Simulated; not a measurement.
Run report: AsH6O (charge +1), geometry relaxation

AsH6O, charge +1, computed with RKS PBE-D4/def2-SVP.

Figures and captions count atoms from 1; the log counts them from 0 in places.

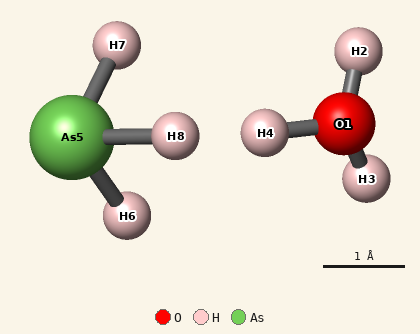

The starting structure (ball-and-stick view, seen at a tilt; atoms are numbered from 1 in the order of the input). Bond lengths as drawn: As–H 1.51 to 1.54 Å and H–O 0.98 to 1.06 Å.

The input
```yaml
crystal:
  periodic: [false, false, false]
  atoms:
    - {symbol: O, position_ang: [0.332500, 0.309100, -1.371900]}
    - {symbol: H, position_ang: [-0.283100, 1.032900, -1.610600]}
    - {symbol: H, position_ang: [0.164100, -0.484800, -1.918300]}
    - {symbol: H, position_ang: [0.388700, 0.134000, -0.329600]}
    - {symbol: As, position_ang: [-0.137400, -0.343300, 1.973400]}
    - {symbol: H, position_ang: [-0.305600, -1.420800, 0.923100]}
    - {symbol: H, position_ang: [-1.142900, 0.506600, 1.222900]}
    - {symbol: H, position_ang: [0.983800, 0.266400, 1.110800]}
basis:
  gaussian: {orbitals: def2-SVP}
total_charge: 1
hamiltonian: {xc: pbe, dispersion: d4}
relax: {f_tol: 0.03, max_steps: 250}
```

Run on 4 threads of Intel Xeon, 15 GiB of memory available, shared host.

Launched with:
```bash
dft run in.yaml --threads 4 --pin off --events-out ev --progress --plain --max-ram 9574MiB
```

Output
```
Functional definition: PBE
  name "PBE"
  cite "Perdew, Burke & Ernzerhof, Phys. Rev. Lett. 77, 3865 (1996) doi:10.1103/PhysRevLett.77.3865"
  parent pbe
  parameter kappa = 0.804
  parameter beta = 0.06672455060314922
  exchange = pbe_x(kappa = kappa, mu = beta*pi^2/3)
  correlation = pbe_c(beta = beta)
854 factors; their error is unknown
mean field evaluation 1: about -62947.0349 eV, gradient 7.5e1 eV
mean field evaluation 2: about -62928.9662 eV, gradient 1.2e2 eV
mean field evaluation 4: about -62956.7362 eV, gradient 4.8e0 eV
mean field evaluation 8: about -62956.7994 eV, gradient 1.3e-1 eV
mean field evaluation 16: about -62956.7546 eV, gradient 3.7e-5 eV
mean field -62956.75461051 eV, -2313.6180583152 hartree, gradient 3.7e-5 eV, S^2 0.000000; 0 other end points of the search recorded, 0 dependent functions left out
the calculation of the forces begins
reference -62956.75463888 eV, -2313.6180593578 hartree; 23, 23 occupied and 53, 53 virtual orbitals, 854 factors
relax step   1: F+E_penalty+E_count = -62956.82448196 eV  Δ(F+E_penalty+E_count) = +0.000e0 eV  max|allowed force component| = 5.850e-1 eV/Å  Δτ_max = 0.0000 Å  (26 SCF iters, accepted)
these checks for a lower state are left out or cut short: starts, cluster_reference, orbital_swaps, neighbouring_geometries, increment
854 factors; their error is unknown
mean field -62956.74487768 eV, -2313.6177006405 hartree, gradient 2.4e-5 eV, S^2 0.000000; 0 other end points of the search recorded, 0 dependent functions left out
the calculation of the forces begins
reference -62956.74490594 eV, -2313.6177016791 hartree; 23, 23 occupied and 53, 53 virtual orbitals, 854 factors
relax step   2: F+E_penalty+E_count = -62956.81810348 eV  Δ(F+E_penalty+E_count) = +6.378e-3 eV  max|allowed force component| = 5.770e-1 eV/Å  Δτ_max = 0.1923 Å  (27 SCF iters, rejected (line search))
these checks for a lower state are left out or cut short: starts, cluster_reference, orbital_swaps, neighbouring_geometries, increment
854 factors; their error is unknown
mean field -62956.80400433 eV, -2313.6198735049 hartree, gradient 1.9e-5 eV, S^2 0.000000; 0 other end points of the search recorded, 0 dependent functions left out
the calculation of the forces begins
reference -62956.80403274 eV, -2313.6198745488 hartree; 23, 23 occupied and 53, 53 virtual orbitals, 854 factors
relax step   3: F+E_penalty+E_count = -62956.87442554 eV  Δ(F+E_penalty+E_count) = -4.994e-2 eV  max|allowed force component| = 2.880e-1 eV/Å  Δτ_max = 0.0936 Å  (27 SCF iters, accepted)
these checks for a lower state are left out or cut short: starts, cluster_reference, orbital_swaps, neighbouring_geometries, increment
854 factors; their error is unknown
mean field evaluation 32: about -62956.7982 eV, gradient 4.6e0 eV
mean field -62956.80988642 eV, -2313.6200896676 hartree, gradient 1.7e-5 eV, S^2 0.000000; 0 other end points of the search recorded, 0 dependent functions left out
the calculation of the forces begins
reference -62956.80991478 eV, -2313.6200907097 hartree; 23, 23 occupied and 53, 53 virtual orbitals, 854 factors
relax step   4: F+E_penalty+E_count = -62956.88030583 eV  Δ(F+E_penalty+E_count) = -5.880e-3 eV  max|allowed force component| = 3.891e-1 eV/Å  Δτ_max = 0.0627 Å  (27 SCF iters, accepted)
these checks for a lower state are left out or cut short: starts, cluster_reference, orbital_swaps, neighbouring_geometries, increment
854 factors; their error is unknown
mean field -62956.81150504 eV, -2313.6201491507 hartree, gradient 2.0e-5 eV, S^2 0.000000; 0 other end points of the search recorded, 0 dependent functions left out
the calculation of the forces begins
reference -62956.81153341 eV, -2313.6201501934 hartree; 23, 23 occupied and 53, 53 virtual orbitals, 854 factors
relax step   5: F+E_penalty+E_count = -62956.88202789 eV  Δ(F+E_penalty+E_count) = -1.722e-3 eV  max|allowed force component| = 3.539e-1 eV/Å  Δτ_max = 0.0150 Å  (27 SCF iters, accepted)
these checks for a lower state are left out or cut short: starts, cluster_reference, orbital_swaps, neighbouring_geometries, increment
854 factors; their error is unknown
mean field -62956.81653670 eV, -2313.6203340609 hartree, gradient 2.0e-5 eV, S^2 0.000000; 0 other end points of the search recorded, 0 dependent functions left out
the calculation of the forces begins
reference -62956.81656537 eV, -2313.6203351143 hartree; 23, 23 occupied and 53, 53 virtual orbitals, 854 factors
relax step   6: F+E_penalty+E_count = -62956.88620362 eV  Δ(F+E_penalty+E_count) = -4.176e-3 eV  max|allowed force component| = 1.033e-1 eV/Å  Δτ_max = 0.1113 Å  (27 SCF iters, accepted)
these checks for a lower state are left out or cut short: starts, cluster_reference, orbital_swaps, neighbouring_geometries, increment
854 factors; their error is unknown
mean field -62956.82127861 eV, -2313.6205083228 hartree, gradient 2.3e-5 eV, S^2 0.000000; 0 other end points of the search recorded, 0 dependent functions left out
the calculation of the forces begins
reference -62956.82130737 eV, -2313.6205093798 hartree; 23, 23 occupied and 53, 53 virtual orbitals, 854 factors
relax step   7: F+E_penalty+E_count = -62956.89010121 eV  Δ(F+E_penalty+E_count) = -3.898e-3 eV  max|allowed force component| = 1.300e-1 eV/Å  Δτ_max = 0.0806 Å  (27 SCF iters, accepted)
these checks for a lower state are left out or cut short: starts, cluster_reference, orbital_swaps, neighbouring_geometries, increment
854 factors; their error is unknown
mean field evaluation 64: about -62956.8219 eV, gradient 5.1e-4 eV
mean field -62956.82188988 eV, -2313.6205307864 hartree, gradient 6.9e-6 eV, S^2 0.000000; 0 other end points of the search recorded, 0 dependent functions left out
the calculation of the forces begins
reference -62956.82191857 eV, -2313.6205318409 hartree; 23, 23 occupied and 53, 53 virtual orbitals, 854 factors
relax step   8: F+E_penalty+E_count = -62956.89105421 eV  Δ(F+E_penalty+E_count) = -9.530e-4 eV  max|allowed force component| = 2.640e-2 eV/Å  Δτ_max = 0.0312 Å  (29 SCF iters, accepted)
```

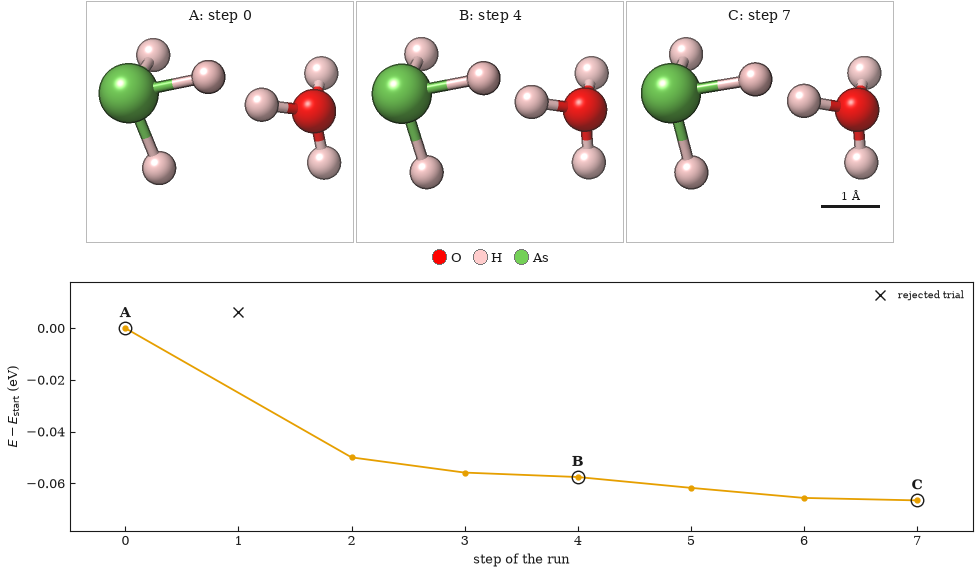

Frames of the relaxation (ball-and-stick view, seen at a tilt) above the curves, on which the letters mark them (the first geometry is step 0 here and step 1 in the log).

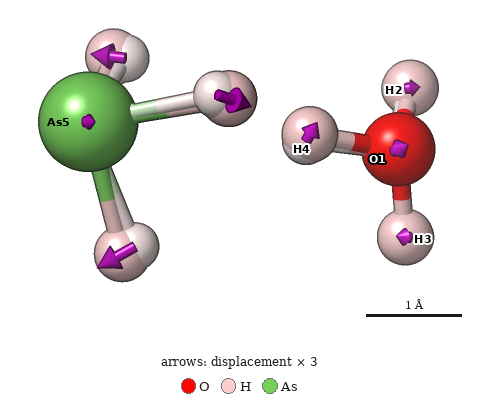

Start (faint) and end (solid) with the displacements as pink arrows, magnified 3 times (ball-and-stick view, seen at a tilt). The two geometries are laid on each other by the best rigid fit. After 7 geometry steps the energy has fallen by 0.067 eV. The largest force component goes from 0.59 to 0.026 eV/Å. The line search rejected the trial step at point 1 (counted from 0) and went back. The largest moves after the best rigid fit, 0.16 Å, are those of H6 and H8. Largest moves by element: H 0.16 Å, O 0.08 Å, As 0.05 Å. Among the contacts that change: As5–H8 1.540 → 1.573 Å, As5–H6 1.514 → 1.544 Å, As5–H7 1.515 → 1.544 Å, O1–H2 0.980 → 0.989 Å. Among the angles that change: H3–O1–H4 115.1° → 111.3°, H6–As5–H7 89.0° → 91.9°. (Atoms are counted from 1 in the order of the input.)

```
854 factors; their error is unknown
mean field -62956.82188988 eV, -2313.6205307864 hartree, gradient 7.3e-6 eV, S^2 0.000000; 1 other end points of the search recorded, 0 dependent functions left out
the calculation of the forces begins
reference -62956.82191857 eV, -2313.6205318409 hartree; 23, 23 occupied and 53, 53 virtual orbitals, 854 factors
Total energy: -62956.89108290 eV, -2313.6230735832 hartree
Atom 0 at     0.395418     0.347963    -1.392723 Å, force    -0.006315    -0.007932    -0.026403 eV/Å
Atom 1 at    -0.248633     1.053166    -1.649260 Å, force     0.013846    -0.017485     0.019475 eV/Å
Atom 2 at     0.173218    -0.494389    -1.860619 Å, force     0.005670     0.017538     0.018246 eV/Å
Atom 3 at     0.420394     0.209523    -0.335556 Å, force    -0.013546     0.011468     0.001191 eV/Å
Atom 4 at    -0.097863    -0.336523     1.950500 Å, force     0.006281    -0.003766    -0.007733 eV/Å
Atom 5 at    -0.369181    -1.532408     1.012486 Å, force     0.002150     0.002810     0.003223 eV/Å
Atom 6 at    -1.238135     0.486852     1.314710 Å, force     0.004557     0.002573    -0.003635 eV/Å
Atom 7 at     0.964882     0.265917     0.960262 Å, force    -0.012643    -0.005207    -0.004364 eV/Å
Dipole moment:    -0.128838     0.241329    -1.702026 e Å
```

Trajectory as extended XYZ (Å, eV, eV/Å), 8 frames, from step=1 to step=8
```
8
Properties=species:S:1:pos:R:3:forces:R:3 step=1 energy=-62956.82448
O     0.3325    0.3091   -1.3719    0.4774   0.1708   0.3910
H    -0.2831    1.0329   -1.6106   -0.2409   0.2717  -0.0020
H     0.1641   -0.4848   -1.9183   -0.0742  -0.4229  -0.1100
H     0.3887    0.1340   -0.3296   -0.1557  -0.0065  -0.1327
As   -0.1374   -0.3433    1.9734    0.1598   0.0169   0.3772
H    -0.3056   -1.4208    0.9231   -0.1080  -0.5850  -0.2537
H    -1.1429    0.5066    1.2229   -0.4650   0.3504  -0.0960
H     0.9838    0.2664    1.1108    0.4066   0.2046  -0.1737
8
Properties=species:S:1:pos:R:3:forces:R:3 step=2 energy=-62956.81810 accepted=F
O     0.3308    0.3058   -1.2722   -0.0480   0.4039  -0.5218
H    -0.2407    1.0409   -1.6132    0.0868  -0.1589   0.0364
H     0.1869   -0.5167   -1.7968   -0.0547  -0.0709   0.0219
H     0.2358    0.1714   -0.2190    0.1033  -0.0711  -0.1099
As   -0.0968   -0.3328    1.8432    0.0212  -0.0848   0.5770
H    -0.3069   -1.5126    0.8667    0.0067   0.1230  -0.0263
H    -1.1775    0.5526    1.1844    0.0598  -0.0557  -0.0725
H     1.0684    0.2915    1.0068   -0.1751  -0.0856   0.0953
8
Properties=species:S:1:pos:R:3:forces:R:3 step=3 energy=-62956.87443
O     0.3421    0.3162   -1.3493    0.1187   0.1777   0.0717
H    -0.2544    1.0460   -1.6431   -0.0331   0.0058   0.0224
H     0.1811   -0.4975   -1.8814   -0.0446  -0.1289   0.0255
H     0.3041    0.1583   -0.2979    0.0077  -0.0316  -0.1407
As   -0.1142   -0.3406    1.9229    0.0598  -0.0123   0.2880
H    -0.3157   -1.4953    0.9289   -0.0195  -0.0699  -0.0942
H    -1.1793    0.5316    1.2408   -0.0816   0.0548  -0.0745
H     1.0363    0.2813    1.0788   -0.0075   0.0043  -0.0982
8
Properties=species:S:1:pos:R:3:forces:R:3 step=4 energy=-62956.88031
O     0.3830    0.3384   -1.3591   -0.0450  -0.0408  -0.3175
H    -0.2674    1.0382   -1.6135   -0.0125   0.0255  -0.0367
H     0.1610   -0.5051   -1.8246    0.0053   0.0032  -0.1007
H     0.3531    0.1765   -0.3283    0.0785   0.0392   0.3891
As   -0.1088   -0.3378    1.9287   -0.0516  -0.0236  -0.0039
H    -0.3327   -1.5011    0.9350   -0.0015  -0.0031   0.0318
H    -1.1958    0.5175    1.2381    0.0022  -0.0070   0.0295
H     1.0076    0.2736    1.0235    0.0244   0.0065   0.0085
8
Properties=species:S:1:pos:R:3:forces:R:3 step=5 energy=-62956.88203
O     0.3825    0.3382   -1.3585   -0.0380  -0.0277  -0.3121
H    -0.2704    1.0365   -1.6105   -0.0089   0.0196  -0.0321
H     0.1588   -0.5071   -1.8198    0.0042   0.0047  -0.0857
H     0.3662    0.1826   -0.3244    0.0666   0.0305   0.3539
As   -0.1097   -0.3381    1.9255   -0.0525  -0.0263   0.0103
H    -0.3346   -1.5024    0.9334   -0.0050  -0.0020   0.0319
H    -1.1976    0.5175    1.2370    0.0001  -0.0099   0.0282
H     1.0049    0.2728    1.0172    0.0335   0.0110   0.0056
8
Properties=species:S:1:pos:R:3:forces:R:3 step=6 energy=-62956.88620
O     0.3856    0.3472   -1.3905    0.0131  -0.0123   0.0895
H    -0.2775    1.0353   -1.6459    0.0206  -0.0175   0.0034
H     0.1453   -0.5187   -1.8079    0.0261   0.0844   0.0624
H     0.4503    0.2555   -0.3283   -0.0594  -0.0801  -0.1033
As   -0.1154   -0.3505    1.9349   -0.0415  -0.0184   0.0107
H    -0.3582   -1.5286    0.9638   -0.0050   0.0319   0.0212
H    -1.2193    0.5024    1.2700    0.0131  -0.0251   0.0088
H     0.9894    0.2576    1.0036    0.0330   0.0372  -0.0926
8
Properties=species:S:1:pos:R:3:forces:R:3 step=7 energy=-62956.89010
O     0.4012    0.3506   -1.3985   -0.0742  -0.0158  -0.1300
H    -0.2321    1.0624   -1.6689    0.0589  -0.0672   0.0485
H     0.1736   -0.4941   -1.8637    0.0279   0.0926   0.0774
H     0.4238    0.2234   -0.3386   -0.0209  -0.0162   0.0074
As   -0.0927   -0.3390    1.9608    0.0511   0.0302  -0.0512
H    -0.3745   -1.5405    1.0352   -0.0092  -0.0153  -0.0034
H    -1.2442    0.4754    1.3369   -0.0233   0.0056  -0.0013
H     0.9450    0.2619    0.9365   -0.0104  -0.0139   0.0525
8
Properties=species:S:1:pos:R:3:forces:R:3 step=8 energy=-62956.89105
O     0.3954    0.3480   -1.3927   -0.0063  -0.0079  -0.0264
H    -0.2486    1.0532   -1.6493    0.0138  -0.0175   0.0195
H     0.1732   -0.4944   -1.8606    0.0057   0.0175   0.0182
H     0.4204    0.2095   -0.3356   -0.0135   0.0115   0.0012
As   -0.0979   -0.3365    1.9505    0.0063  -0.0038  -0.0077
H    -0.3692   -1.5324    1.0125    0.0022   0.0028   0.0032
H    -1.2381    0.4869    1.3147    0.0046   0.0026  -0.0036
H     0.9649    0.2659    0.9603   -0.0126  -0.0052  -0.0044
```

Summary

```json
{"quantity": "outcome", "value": "converged"}
{"quantity": "total energy", "value": "−62956.8911 eV"}
{"quantity": "mean-field energy", "value": "−62956.8219 eV"}
{"quantity": "dispersion energy", "value": "−0.0692 eV"}
{"quantity": "SCF solution under orbital rotations", "value": "stable"}
{"quantity": "largest force (length of the vector) at the end", "value": "0.030 eV/Å"}
{"quantity": "wall time", "value": "2.4 s (CPU time 7.9 s)"}
{"quantity": "peak memory", "value": "0.15 GiB"}
```
